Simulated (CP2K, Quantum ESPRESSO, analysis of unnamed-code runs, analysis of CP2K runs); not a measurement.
# Levels of H_i (8-fold void) in BaF2 (Fm-3m), rung by rung (CP2K), part 2 of 2

Question: at which Fermi levels does H_i (8-fold void) in BaF2 (Fm-3m) change its charge, and how much of the answer depends on the basis and the functional? The model is a cell of 96 host atoms with 1 H put in.

CP2K 2026.2; CP2K Gaussian and plane waves DFT, PBEsol, SR-DZVP basis, GTH potentials; charged supercells in a uniform background, point-charge correction with alignment at far sites; the defect is named by its starting site, which the atom put in leaves on relaxing, at some charges or all; energies and band edges count from a defect-free reference that was run again at each level.

So far. Step 2 (Band edges): The gap at this level is 6.73 eV.

## 3. Relaxing each charge state (continued)

Level of this step: CP2K Gaussian and plane waves DFT, PBEsol, SR-DZVP basis, GTH potentials; relaxation of all atoms of a defect supercell at fixed charge in a uniform background (CP2K).

Relaxation path (22 of 26):

| step | energy less that of the first step (eV) |
| --- | --- |
| 0 | 0.0000 |
| 1 | -0.2720 |
| 2 | -0.3208 |
| 4 | -0.3525 |
| 5 | -0.3592 |
| 6 | -0.3549 |
| 7 | -0.3721 |
| 8 | -0.3760 |
| 10 | -0.3825 |
| 11 | -0.3891 |
| 12 | 0.2677 |
| 13 | -0.3711 |
| 14 | -0.3324 |
| 15 | -0.3776 |
| 17 | -0.3648 |
| 18 | -0.3897 |
| 19 | -0.3913 |
| 20 | -0.3953 |
| 21 | -0.3954 |
| 23 | -0.3962 |
| 24 | -0.3965 |
| 25 | -0.3965 |

The atoms that moved most (Å, the mean shift of all atoms taken out):

| atom | dx | dy | dz | length |
| --- | --- | --- | --- | --- |
| F5 | -0.054 | -0.154 | -0.116 | 0.200 |
| F11 | 0.106 | -0.125 | -0.112 | 0.198 |
| F12 | 0.149 | 0.057 | 0.090 | 0.183 |
| F6 | -0.052 | 0.137 | 0.056 | 0.157 |
| F9 | -0.106 | -0.103 | 0.041 | 0.153 |
| F8 | 0.042 | 0.098 | -0.104 | 0.149 |
| F10 | -0.090 | 0.069 | -0.072 | 0.134 |
| Ba3 | -0.031 | 0.121 | -0.022 | 0.127 |

Neighbours of H97 at the end:

| atom | distance (Å) |
| --- | --- |
| F5 | 2.822 |
| F8 | 2.826 |
| F6 | 2.834 |
| F10 | 2.839 |
| F11 | 2.843 |
| F9 | 2.847 |
| F12 | 2.853 |
| F7 | 2.903 |
| Ba4 | 2.926 |
| Ba27 | 2.944 |
| Ba2 | 2.950 |

Energies on the run's own zero. States near gap, by row:

| spin | k | band | energy (eV) | filled by count |
| --- | --- | --- | --- | --- |
| both | 0 | 381 | 1.707 | 1 |
| both | 0 | 382 | 1.709 | 1 |
| both | 0 | 383 | 1.712 | 1 |
| both | 0 | 384 | 1.715 | 1 |
| both | 0 | 385 | 5.214 | 1 |
| both | 0 | 386 | 8.412 | 0 |
| both | 0 | 387 | 9.166 | 0 |
| both | 0 | 388 | 9.184 | 0 |
| both | 0 | 389 | 9.22 | 0 |

The states that were run, at the zone centre alone, on 1 thread of Arm Neoverse V2, shared host:

| charge | moment (μB) | outcome | structures computed | largest displacement of a host atom from its site (Å) | lowest empty less highest filled level (eV) |
| --- | --- | --- | --- | --- | --- |
| 0 | 1 | not converged | - | - | - |
| −1 | 0 | converged | 26 | 0.18 | 3.20 |
| +1 | 0 | converged | 44 | 0.68 | 6.60 |

Against the host's sites the lattice moves most at charge +1 (0.68 Å); the smallest move among the states is 0.18 Å.

At charge +1 the atom put in ends 1.84 Å from where it was put, so the defect's name tells the start alone.

## 4. Corrections and levels

A charged cell interacts with its images and the background. The point-charge term, screened by the static dielectric constant, takes that out, and the potential far from the defect is aligned with the host's. Chemical potentials: Ba (bcc), F (F2 molecule) and H (H2 molecule), run alike.

By state, in eV; the first energy still holds the atoms taken out or put in:

| charge | moment (μB) | energy over the host, electrons at the valence top | point-charge term | potential shift at far sites | its spread | correction |
| --- | --- | --- | --- | --- | --- | --- |
| −1 | 0 | -9.544 | 0.201 | 0.012 | 0.035 | 0.189 |
| +1 | 0 | -18.526 | 0.201 | -0.031 | 0.079 | 0.170 |

Potentials at atomic sites for charge −1, some of the atoms; distances and the model charge refer to the site on which the defect was built:

| atom | distance from that site (Å) | potential less the host's (eV) | point-charge model (eV) |
| --- | --- | --- | --- |
| F6 | 2.787 | -0.195 | 0.245 |
| Ba2 | 2.945 | 0.070 | 0.214 |
| F22 | 5.119 | 0.108 | -0.004 |
| F18 | 5.164 | 0.160 | -0.007 |
| F34 | 5.243 | 0.145 | -0.010 |
| Ba49 | 5.470 | 0.073 | -0.032 |
| F77 | 6.776 | -0.072 | -0.068 |
| F42 | 6.818 | -0.030 | -0.068 |
| Ba26 | 6.907 | -0.037 | -0.049 |
| Ba15 | 6.956 | 0.015 | -0.050 |
| Ba88 | 9.283 | -0.135 | -0.098 |

Over the charge states the far sites scatter by a standard deviation of up to 0.08 eV about the model once its mean shift is taken off, which is the uncertainty of the alignment.

Limit set by the element alone; other compounds of these elements are not counted. Chemical potentials from the elements' reference states: Ba 0.00 eV, F -5.94 eV, H 0.00 eV. Formation energies (Ba-rich), with the Fermi level at the valence top and at the conduction bottom (gap 6.73 eV):

| charge | at valence top (eV) | at conduction bottom (eV) | correction included (eV) |
| --- | --- | --- | --- |
| +1 | -2.83 | 3.90 | 0.17 |
| −1 | 6.17 | -0.56 | 0.19 |

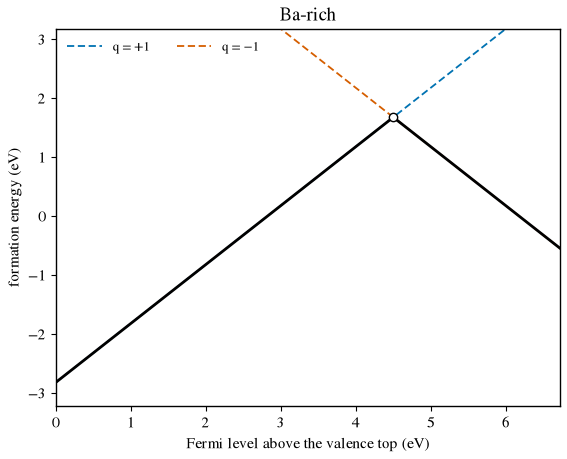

Formation energy against Fermi level; the thick line follows the lowest charge state and circles mark the transition levels.

Limit set by the element alone; other compounds of these elements are not counted. Chemical potentials from the elements' reference states: F 0.00 eV, Ba -11.88 eV, H 0.00 eV. Formation energy by charge state (F-rich; gap 6.73 eV):

| charge | at valence top (eV) | at conduction bottom (eV) | correction included (eV) |
| --- | --- | --- | --- |
| +1 | -2.83 | 3.90 | 0.17 |
| −1 | 6.17 | -0.56 | 0.19 |

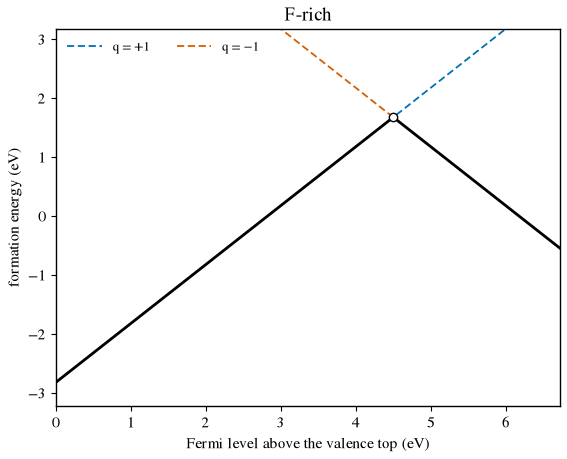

Formation energy against Fermi level; the thick line follows the lowest charge state and circles mark the transition levels.

So at this level: (+1/−1) at 4.50 eV (4.49 without the correction), in a gap of 6.73 eV. Charge 0 was not obtained, so a level that spans it is only the mean of those that it hides. At the zone centre alone a defect band is sampled at one point, which in cells of this size can move these levels by tenths of an eV or more.

## 5. CP2K, HSE06, UZH-DZVP, ADMM, Γ

PBEsol makes the gap too small and spreads bound carriers. HSE06 mixes in exact exchange, which the auxiliary density matrix method (ADMM) makes affordable here, with the basis and potentials made for hybrids (UZH-DZVP); a short PBE run supplies the starting orbitals and screens the integrals. The structures are kept, so only the electrons respond.

Contents of defect.inp:

```
&GLOBAL
  PROJECT defect
  RUN_TYPE ENERGY
  PRINT_LEVEL LOW
&END GLOBAL
&FORCE_EVAL
  METHOD QS
  &DFT
    BASIS_SET_FILE_NAME BASIS_MOLOPT_UZH
    BASIS_SET_FILE_NAME BASIS_ADMM_UZH
    POTENTIAL_FILE_NAME POTENTIAL_UZH
    CHARGE 1
    &AUXILIARY_DENSITY_MATRIX_METHOD
      ADMM_TYPE ADMM2
      EXCH_CORRECTION_FUNC PBEX
    &END AUXILIARY_DENSITY_MATRIX_METHOD
    WFN_RESTART_FILE_NAME start-RESTART.wfn
    &MGRID
      CUTOFF 500
      REL_CUTOFF 45
      NGRIDS 5
    &END MGRID
    &QS
      METHOD GPW
      MIN_PAIR_LIST_RADIUS -1
      EPS_DEFAULT 1.0E-10
    &END QS
    &SCF
      SCF_GUESS RESTART
      EPS_SCF 1.0E-6
      MAX_SCF 16
      &OT ON
        MINIMIZER DIIS
        PRECONDITIONER FULL_SINGLE_INVERSE
        ENERGY_GAP 0.001
      &END OT
      &OUTER_SCF ON
        EPS_SCF 1.0E-6
        MAX_SCF 12
      &END OUTER_SCF
    &END SCF
    &XC
      &XC_FUNCTIONAL
        &HYB_GGA_XC_HSE06
        &END HYB_GGA_XC_HSE06
      &END XC_FUNCTIONAL
      &HF
        FRACTION 0.25
        &SCREENING
          EPS_SCHWARZ 1.0E-6
          SCREEN_ON_INITIAL_P T
        &END SCREENING
        &MEMORY
          MAX_MEMORY 1265
        &END MEMORY
        &INTERACTION_POTENTIAL
          POTENTIAL_TYPE SHORTRANGE
          OMEGA 0.11
        &END INTERACTION_POTENTIAL
      &END HF
    &END XC
    &PRINT
      &MULLIKEN ON
        &EACH
          QS_SCF 0
          GEO_OPT 0
          CELL_OPT 0
          MD 0
        &END EACH
        ADD_LAST NUMERIC
      &END MULLIKEN
      &MO_CUBES ON
        NHOMO 8
        NLUMO 5
        WRITE_CUBE F
        &EACH
          QS_SCF 0
          GEO_OPT 0
          CELL_OPT 0
          MD 0
        &END EACH
        ADD_LAST NUMERIC
      &END MO_CUBES
      &E_DENSITY_CUBE ON
        STRIDE 2 2 2
        &EACH
          QS_SCF 0
          GEO_OPT 0
          CELL_OPT 0
          MD 0
        &END EACH
        ADD_LAST NUMERIC
      &END E_DENSITY_CUBE
      &V_HARTREE_CUBE ON
        STRIDE 2 2 2
        &EACH
          QS_SCF 0
          GEO_OPT 0
          CELL_OPT 0
          MD 0
        &END EACH
        ADD_LAST NUMERIC
      &END V_HARTREE_CUBE
    &END PRINT
  &END DFT
  &SUBSYS
    &CELL
      A 12.4514616000 0.0000000000 0.0000000000
      B 0.0000000000 12.4514616000 0.0000000000
      C 0.0000000000 0.0000000000 12.4514616000
      PERIODIC XYZ
    &END CELL
    &COORD
      Ba  -0.0071170000 -0.0274150000 -0.0146740000
      Ba  0.0005640000 3.0120890000 3.0321500000
[... 3 atom lines left out ...]
      F   2.1420920000 4.4302570000 4.4300000000
      F   4.7015830000 1.5875860000 4.7039790000
      F   4.6355340000 4.7069870000 1.5915340000
      F   1.5857780000 1.5253020000 4.7025020000
[... 2 atom lines left out ...]
      F   4.4230490000 4.5714020000 4.5706920000
[... 84 atom lines left out ...]
      H   3.2922010000 4.4686020000 4.4681110000
    &END COORD
    &KIND Ba
      BASIS_SET DZVP-MOLOPT-PBE0-GTH-q10
      POTENTIAL GTH-PBE0-q10
      BASIS_SET AUX_FIT admm-dz-q10
    &END KIND
    &KIND F
      BASIS_SET DZVP-MOLOPT-PBE0-GTH-q7
      POTENTIAL GTH-PBE0-q7
      BASIS_SET AUX_FIT admm-dz-q7
    &END KIND
    &KIND H
      BASIS_SET DZVP-MOLOPT-PBE0-GTH-q1
      POTENTIAL GTH-PBE0-q1
      BASIS_SET AUX_FIT admm-dz-q1
    &END KIND
    &PRINT
      &ATOMIC_COORDINATES ON
      &END ATOMIC_COORDINATES
      &CELL ON
      &END CELL
    &END PRINT
  &END SUBSYS
  &PRINT
    &FORCES ON
    &END FORCES
  &END PRINT
&END FORCE_EVAL
```

Contents of start.inp:

```
&GLOBAL
  PROJECT start
  RUN_TYPE ENERGY
  PRINT_LEVEL LOW
&END GLOBAL
&FORCE_EVAL
  METHOD QS
  &DFT
    BASIS_SET_FILE_NAME BASIS_MOLOPT_UZH
    BASIS_SET_FILE_NAME BASIS_ADMM_UZH
    POTENTIAL_FILE_NAME POTENTIAL_UZH
    CHARGE 1
    &MGRID
      CUTOFF 500
      REL_CUTOFF 45
      NGRIDS 5
    &END MGRID
    &QS
      METHOD GPW
      EPS_DEFAULT 1.0E-10
    &END QS
    &SCF
      SCF_GUESS ATOMIC
      EPS_SCF 1.0E-4
      MAX_SCF 16
      &OT ON
        MINIMIZER DIIS
        PRECONDITIONER FULL_ALL
        ENERGY_GAP 0.001
      &END OT
      &OUTER_SCF ON
        EPS_SCF 1.0E-4
        MAX_SCF 12
      &END OUTER_SCF
    &END SCF
    &XC
      &XC_FUNCTIONAL PBE
      &END XC_FUNCTIONAL
    &END XC
    &PRINT
      &MULLIKEN ON
        &EACH
          QS_SCF 0
          GEO_OPT 0
          CELL_OPT 0
          MD 0
        &END EACH
        ADD_LAST NUMERIC
      &END MULLIKEN
      &MO_CUBES ON
        NHOMO 8
        NLUMO 5
        WRITE_CUBE F
        &EACH
          QS_SCF 0
          GEO_OPT 0
          CELL_OPT 0
          MD 0
        &END EACH
        ADD_LAST NUMERIC
      &END MO_CUBES
    &END PRINT
  &END DFT
  &SUBSYS
    &CELL
      A 12.4514616000 0.0000000000 0.0000000000
      B 0.0000000000 12.4514616000 0.0000000000
      C 0.0000000000 0.0000000000 12.4514616000
      PERIODIC XYZ
    &END CELL
    &COORD
      Ba  -0.0071170000 -0.0274150000 -0.0146740000
      Ba  0.0005640000 3.0120890000 3.0321500000
[... 3 atom lines left out ...]
      F   2.1420920000 4.4302570000 4.4300000000
      F   4.7015830000 1.5875860000 4.7039790000
      F   4.6355340000 4.7069870000 1.5915340000
      F   1.5857780000 1.5253020000 4.7025020000
[... 2 atom lines left out ...]
      F   4.4230490000 4.5714020000 4.5706920000
[... 84 atom lines left out ...]
      H   3.2922010000 4.4686020000 4.4681110000
    &END COORD
    &KIND Ba
      BASIS_SET DZVP-MOLOPT-PBE0-GTH-q10
      POTENTIAL GTH-PBE0-q10
    &END KIND
    &KIND F
      BASIS_SET DZVP-MOLOPT-PBE0-GTH-q7
      POTENTIAL GTH-PBE0-q7
    &END KIND
    &KIND H
      BASIS_SET DZVP-MOLOPT-PBE0-GTH-q1
      POTENTIAL GTH-PBE0-q1
    &END KIND
    &PRINT
      &ATOMIC_COORDINATES ON
      &END ATOMIC_COORDINATES
      &CELL ON
      &END CELL
    &END PRINT
  &END SUBSYS
  &PRINT
    &FORCES ON
    &END FORCES
  &END PRINT
&END FORCE_EVAL
```

Started as:

```
OMP_NUM_THREADS=1 cp2k.psmp -i start.inp -o start.out
OMP_NUM_THREADS=1 cp2k.psmp -i defect.inp -o defect.out
```

Numbers of over 12 decimals in the logs are rounded to 6 here.

The log of the run:

```text
CP2K| version string:                                       CP2K version 2026.2
 CP2K| Input file name                                                defect.inp

[...]
GLOBAL| Basis set file name                                    BASIS_MOLOPT_UZH
 GLOBAL| Potential file name                                       POTENTIAL_UZH
[...]
GLOBAL| Project name                                                     defect
 GLOBAL| Run type                                                         ENERGY
[...]
GLOBAL| Total number of message passing processes                             1
 GLOBAL| Number of threads for this process                                    1
[...]
CELL| Volume [angstrom^3]:                                          1930.460860
 CELL| Vector a [angstrom]:      12.451     0.000     0.000   |a| =    12.451462
 CELL| Vector b [angstrom]:       0.000    12.451     0.000   |b| =    12.451462
 CELL| Vector c [angstrom]:       0.000     0.000    12.451   |c| =    12.451462
 CELL| Angle (b,c), alpha [degree]:                                    90.000000
 CELL| Angle (a,c), beta  [degree]:                                    90.000000
 CELL| Angle (a,b), gamma [degree]:                                    90.000000
 CELL| Numerically orthorhombic:                                             YES
 CELL| Periodicity                                                           XYZ

[...]
TOTAL NUMBERS AND MAXIMUM NUMBERS

  Total number of            - Atomic kinds:                                   3
                             - Atoms:                                         97
                             - Shell sets:                                    97
[...]
Hartree-Fock Exchange energy:                               -79.140262

  Total energy:                                             -2372.554931

  outer SCF iter =    1 RMS gradient =   0.67E-06 energy =      -2372.5549309449
  outer SCF loop converged in   1 iterations or    8 steps

 The electron density is written in Cube    file format to the file:

 defect-ELECTRON_DENSITY-1_0.cube

 !-----------------------------------------------------------------------------!
                     Mulliken Population Analysis

 #  Atom  Element  Kind  Atomic population                           Net charge
       1     Ba       1          8.364761                              1.635239
       2     Ba       1          8.356033                              1.643967
       3     Ba       1          8.360437                              1.639563
[...]
96     F        2          7.813571                             -0.813571
      97     H        3          0.747639                              0.252361
 # Total charge                            768.000000                  1.000000

 !-----------------------------------------------------------------------------!

  Eigenvalues of the occupied subspace spin            1
 ---------------------------------------------
      -0.89476098     -0.88119416     -0.87787970     -0.87716081
      -0.87537876     -0.87324816     -0.87219036     -0.86975967
      -0.86908128     -0.86835662     -0.86824405     -0.86769532
[...]
0.01238542      0.01268236      0.01278461      0.01311470
 Fermi Energy [eV] :    0.356869

  Using OT eigensolver for additional unoccupied orbitals spin            1
  Lowest Eigenvalues of the unoccupied subspace spin            1
 -----------------------------------------------------
 OT| Eigensolver reached convergence in 119 iterations
       0.32582382      0.33264204      0.33331802      0.33344034
       0.33535932

 HOMO - LUMO gap [eV] :    8.509248

 ENERGY| Total FORCE_EVAL ( QS ) energy [hartree]          -2372.554931
```

By state, in eV; the first energy still holds the atoms taken out or put in:

| charge | moment (μB) | energy over the host, electrons at the valence top | point-charge term | potential shift at far sites | its spread | correction |
| --- | --- | --- | --- | --- | --- | --- |
| −1 | 0 | -9.035 | 0.201 | 0.001 | 0.038 | 0.200 |
| +1 | 0 | -20.156 | 0.201 | -0.023 | 0.080 | 0.177 |

Against the first level the gap goes from 6.73 to 8.66 eV, and the level that moves most, (+1/−1), from 4.50 to 5.57 eV; counted from the conduction bottom it moves by 0.86 eV, so it follows the conduction band more closely, by this count alone (no common zero is set between the two levels of method).

## 6. Side by side

Gap and levels in eV, each above its own valence top:

| level of method | gap | (+1/−1) | runs |
| --- | --- | --- | --- |
| CP2K, PBEsol, SR-DZVP, Γ | 6.73 | 4.50 | relaxations |
| CP2K, HSE06, UZH-DZVP, ADMM, Γ | 8.66 | 5.57 | single points |

Formation energies in eV with the Fermi level at the valence top and the elements as references, each run at its own level:

| level of method | +1 | −1 |
| --- | --- | --- |
| CP2K, PBEsol, SR-DZVP, Γ | -2.83 | 6.17 |
| CP2K, HSE06, UZH-DZVP, ADMM, Γ | -4.10 | 7.05 |

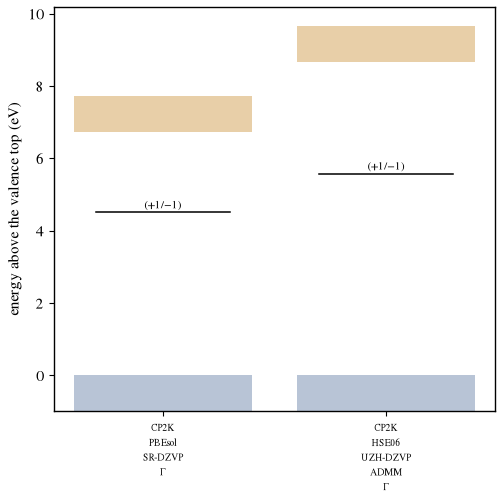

Transition levels between the valence band (below) and the conduction band (above), by level of method.

## 7. Summary of results

- gap of the host (CP2K, PBEsol): 6.73 eV
- gap with HSE06: 8.66 eV
- level (plus 1/minus 1), CP2K, PBEsol, SR-DZVP, Γ: 4.50 eV above the valence top
- level (plus 1/minus 1), CP2K, HSE06, UZH-DZVP, ADMM, Γ: 5.57 eV above the valence top

At the level trusted most (CP2K, HSE06, UZH-DZVP, ADMM, Γ) the charge changes at 5.57 eV (+1/−1) above the valence top, in a gap of 8.66 eV. Charge 0 was not obtained at that level, so a level that spans it is only the mean of the two that it hides, and no sign that this charge is unstable. HSE06, with its own basis and potentials, opens the gap by 1.94 eV, and the levels move by 1.07 eV against the valence top; a relaxation under the hybrid, not done here, would move them further. CP2K warns that the screened exchange reaches further than half the cell and that total energies may suffer; neither this nor the small auxiliary basis was tested against a larger cell or plane waves, so the hybrid's gap and levels are rough. Not obtained: charge 0 with moment 1 μB (not converged). The formation energy turns negative for some Fermi levels (Ba-rich), which would push the Fermi level away from there. The formation energy turns negative for some Fermi levels (F-rich), which would push the Fermi level away from there. Only the charges −1 and +1 were placed; others may be stable too. With its standard share of exact exchange, a screened hybrid still makes the gap of so wide-gap an insulator too small, which bears on the distance of the levels from both edges. Keep in mind: sampling at the zone centre alone can move energies of charged and open-shell states by tenths of an eV or more in cells of this size; where a gas molecule sets a chemical potential or the host's formation energy, its binding is uncorrected; spin–orbit coupling, which can matter with heavy atoms, is left out.

[Logs are printed without paths, hosts, clocks, repeated set-up lines and the standing remarks that a program may print on its own settings, such as how far it seeks lower states.]

[Hosts, paths, dates, database ids (printed as entryN), source tags and the programs' standing remarks are cut or masked in the printed files.]

[For some hosts the program warned that the k-mesh of the response run may be too coarse for force constants and the static dielectric constant; such warnings are not shown here.]

[Charge tables in the logs are Mulliken or Hirshfeld populations, whose sizes and signs can differ; where basis functions stand at a vacancy, SIESTA counts their charge against the missing atom's valence.]

[In relaxation paths of CP2K, step 0 can be the structure after the first move, since the trajectory file begins there, and the last row can be the final structure solved once more.]

[This study's Quantum ESPRESSO runs used version 7.5.]
